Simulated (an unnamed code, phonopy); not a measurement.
# ZrS2 (P-3m1): a volume series of phonon spectra, part 3 of 3

Wanted: mode Grüneisen parameters of ZrS2 and a free-energy fit over volumes. The starting cell is a computed one from a database.

unnamed code; DFT LDA, scalar-relativistic, plane waves, PAW; PAW set soft_1.

So far. Step 16 (Phonons, V/V0 1.05): No mode is imaginary beyond numerical noise at the solved wavevectors. The highest zone-centre mode (no LO–TO term) moved by -1.3 % for a volume change of +5.0 %.

## 17. Mode Grüneisen parameters (continued)

Table of optical frequency at Gamma without the LO-TO term by V/V0:

| V/V0 | mode 4 (cm⁻¹) | mode 6 (cm⁻¹) | mode 8 (cm⁻¹) | mode 9 (cm⁻¹) |
| --- | --- | --- | --- | --- |
| 0.9700 | 169 | 257 | 328 | 331 |
| 0.9850 | 167 | 256 | 324 | 328 |
| 1.0000 | 165 | 255 | 321 | 326 |
| 1.0150 | 164 | 254 | 318 | 325 |
| 1.0300 | 162 | 253 | 315 | 323 |
| 1.0500 | 161 | 253 | 313 | 322 |

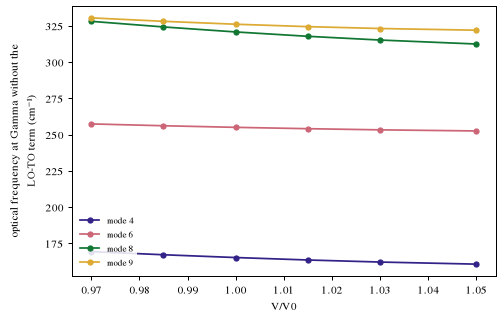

Optical frequency at Gamma without the LO-TO term against V/V0.

Grüneisen at points, by row, the first 40 of 41 rows:

| point | branch | frequency (cm⁻¹) | mode Grüneisen parameter |
| --- | --- | --- | --- |
| Γ | 4 | 165.3 | 0.73 |
| Γ | 5 | 255.1 | 0.27 |
| Γ | 7 | 320.9 | 0.67 |
| Γ | 8 | 324.3 | 0 |
| Γ | 9 | 326.2 | 0.38 |
| M | 1 | 59.8 | 3.13 |
| M | 2 | 124.1 | 0.92 |
| M | 3 | 191.8 | 1 |
| M | 4 | 195.3 | 0.28 |
| M | 5 | 251 | 0.54 |
| M | 6 | 251.8 | 0.34 |
| M | 7 | 279 | 0.68 |
| M | 8 | 327.3 | 0.24 |
| M | 9 | 332.6 | 0.56 |
| K | 1 | 69.8 | 1.75 |
| K | 2 | 179.8 | 0.38 |
| K | 4 | 244.1 | 0.68 |
| K | 6 | 249.5 | 0.58 |
| K | 7 | 306.2 | 0.58 |
| K | 9 | 314.6 | 0.23 |
| A | 1 | 32.2 | 6.25 |
| A | 3 | 65.3 | 7.64 |
| A | 4 | 171.4 | 0.87 |
| A | 6 | 253 | 0.17 |
| A | 8 | 315.1 | 0.31 |
| A | 9 | 347.9 | 0.48 |
| L | 1 | 53.6 | 2.36 |
| L | 2 | 126.4 | 0.78 |
| L | 3 | 185.9 | 0.76 |
| L | 4 | 196.3 | 0.2 |
| L | 5 | 250.3 | 0.7 |
| L | 6 | 251.7 | 0.41 |
| L | 7 | 283.3 | 0.74 |
| L | 8 | 323.7 | 0.47 |
| L | 9 | 331.6 | 0.35 |
| H | 1 | 65.5 | 1.34 |
| H | 2 | 181 | 0.52 |
| H | 4 | 243.7 | 0.57 |
| H | 6 | 248.7 | 0.64 |
| H | 7 | 306.2 | 0.64 |

## 18. Quasi-harmonic fit by phonopy

Numbers from this step:

```
volume expansion coefficient at 300 K : 40.47 1e-6/K
isothermal bulk modulus at 300 K      : 30.98 GPa
C_P at 300 K                          : 22.74 J/mol-atom/K
Grüneisen parameter at 300 K          : 0.717
```

The energy (each curve on its own zero) by volume; values in meV/atom:

| volume (Å³/atom) | static | F at 0 K | F at 300 K | F at 900 K |
| --- | --- | --- | --- | --- |
| 20.465 | 2.28 | 3.12 | 4.6 | 8.86 |
| 20.782 | 0.53 | 0.99 | 1.85 | 4.27 |
| 21.098 | 0 | 0.11 | 0.37 | 1.07 |
| 21.415 | 0.47 | 0.27 | -0.03 | -0.94 |
| 21.731 | 1.77 | 1.31 | 0.47 | -1.9 |
| 22.153 | 4.47 | 3.73 | 2.26 | -1.84 |

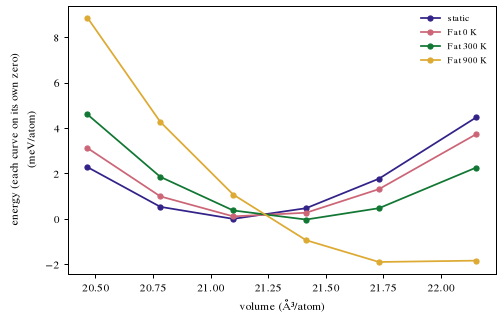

Energy (each curve on its own zero) against volume.

Phonopy-qha, vinet fit of F(V) at each temperature; no electronic free energy. Qha vinet, by row:

| T (K) | fitted volume (Å³/atom) | alpha_V (1e-6/K) | B_T (GPa) | C_P (J/mol-atom/K) | Grueneisen |
| --- | --- | --- | --- | --- | --- |
| 100 | 21.23 | 28.14 | 32.57 | 12.1 | 0.9656 |
| 150 | 21.26 | 34.35 | 32.16 | 17.27 | 0.8215 |
| 200 | 21.3 | 37.64 | 31.75 | 20.13 | 0.7661 |
| 250 | 21.34 | 39.44 | 31.36 | 21.75 | 0.7365 |
| 300 | 21.39 | 40.47 | 30.98 | 22.74 | 0.7169 |
| 350 | 21.43 | 41.07 | 30.64 | 23.38 | 0.702 |
| 400 | 21.48 | 41.4 | 30.31 | 23.82 | 0.6894 |
| 450 | 21.52 | 41.55 | 30.01 | 24.13 | 0.6783 |
| 500 | 21.56 | 41.57 | 29.73 | 24.37 | 0.6679 |
| 550 | 21.61 | 41.49 | 29.48 | 24.55 | 0.6581 |
| 600 | 21.65 | 41.33 | 29.25 | 24.7 | 0.6485 |
| 650 | 21.7 | 41.1 | 29.04 | 24.82 | 0.6392 |
| 700 | 21.74 | 40.81 | 28.86 | 24.92 | 0.63 |
| 750 | 21.79 | 40.46 | 28.69 | 25 | 0.621 |
| 800 | 21.83 | 40.07 | 28.55 | 25.07 | 0.612 |
| 850 | 21.88 | 39.64 | 28.44 | 25.13 | 0.6031 |

The volume expansion coefficient, phonopy-qha, Vinet by temperature:

| temperature (K) | volume expansion coefficient, phonopy-qha, Vinet (1e-6/K) |
| --- | --- |
| 75 | 23.4 |
| 125 | 31.7 |
| 200 | 37.6 |
| 250 | 39.4 |
| 325 | 40.8 |
| 375 | 41.3 |
| 450 | 41.5 |
| 500 | 41.6 |
| 575 | 41.4 |
| 625 | 41.2 |
| 700 | 40.8 |
| 750 | 40.5 |
| 825 | 39.9 |
| 875 | 39.4 |

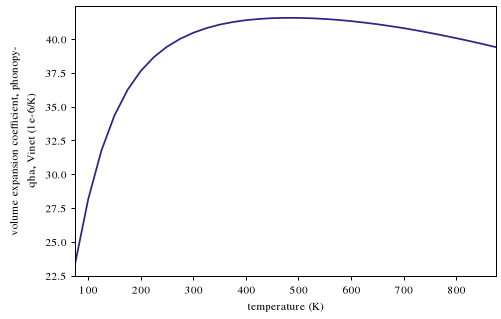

Volume expansion coefficient, phonopy-qha, Vinet, plotted against temperature.

The fit gives a volume expansion of 40.5 × 10⁻⁶/K at 300 K.

## 19. Outcome

```
volume expansion coefficient at 300 K  : 40.47 1e-6/K
isothermal bulk modulus at 300 K       : 30.98 GPa
C_P at 300 K                           : 22.74 J/mol-atom/K
Grüneisen parameter at 300 K           : 0.717
mean mode Grüneisen parameter at 300 K : 0.762
```

What this shows: Near room temperature ZrS2 expands by 40.5 × 10⁻⁶/K in volume by LDA, with C_P = 22.7 J/(mol K) per mole of atoms and B_T = 31.0 GPa. C_P at room temperature is 91 % of the classical 3R an atom, so the stiffest modes are still partly frozen out. The heat-capacity-weighted Grüneisen parameter goes from 1.54 at 50 K to 0.737 at 800 K. Weighting γ by the density of states and each mode's heat capacity at 300 K, modes below 120 cm⁻¹ give about 51 % of the sum of γC that drives the expansion, those up to 230 cm⁻¹ 19 % and the rest 30 %. Among the labelled points γ is largest for branch 3 at A (65.3 cm⁻¹, 7.6) and smallest for branch 8 at Γ (324 cm⁻¹, 0). The interpolation has no quadrupole term, so branches near the zone centre are less sure, since this crystal has sites that are not centres of inversion. The PAW files were made for PBE and are used here under another functional, for which the program regenerates the frozen cores.

Comparison with the measured values:

```
              quantity  measured             LDA
lattice constant a (Å)     3.663  3.595 (-1.8 %)
lattice constant c (Å)     5.821  5.653 (-2.9 %)
```

Measured values from arxiv:2212.01429 (2022).

How well it matches: The lattice constant a is off by -1.8 %: a clear miss. The lattice constant c is off by -2.9 %: a clear miss. The grades are ours: good and fair within 0.7 and 1.5 % for the lattice constant a and 0.8 and 2 % for the lattice constant c. For lattice constants the calculation has a static lattice, without zero-point motion or thermal expansion.

Measured cost of this study's runs, whether or not they are used above (unnamed code, LDA, ZrS2, 3 atoms, cutoff 420 eV), all on 1 × NVIDIA GB200 (shared by up to 2 runs) with 18 threads of Arm Neoverse V2, shared host:

| run | k-mesh | q-mesh | runs | wall time |
| --- | --- | --- | --- | --- |
| SCF | 6×6×4 | – | 1 | 0.99 s |
| cell relaxation | 9×9×6 | – | 1 | 5.3 s |
| cell relaxation | 12×12×6 | – | 7 | 2.5 to 12 s each |
| DFPT phonons | 12×12×6 | 3×3×2 | 6 | 15 to 33 s each |

[Logs are printed without paths, hosts, clocks, repeated set-up lines and the standing remarks that a program may print on its own settings, such as how far it seeks lower states.]

[Hosts, paths, dates, database ids (printed as entryN), source tags and the programs' standing remarks are cut or masked in the printed files.]

[A step with changed settings may run another functional than the one named; its input shows which.]

[Of the runs on displaced cells, only some may be shown.]
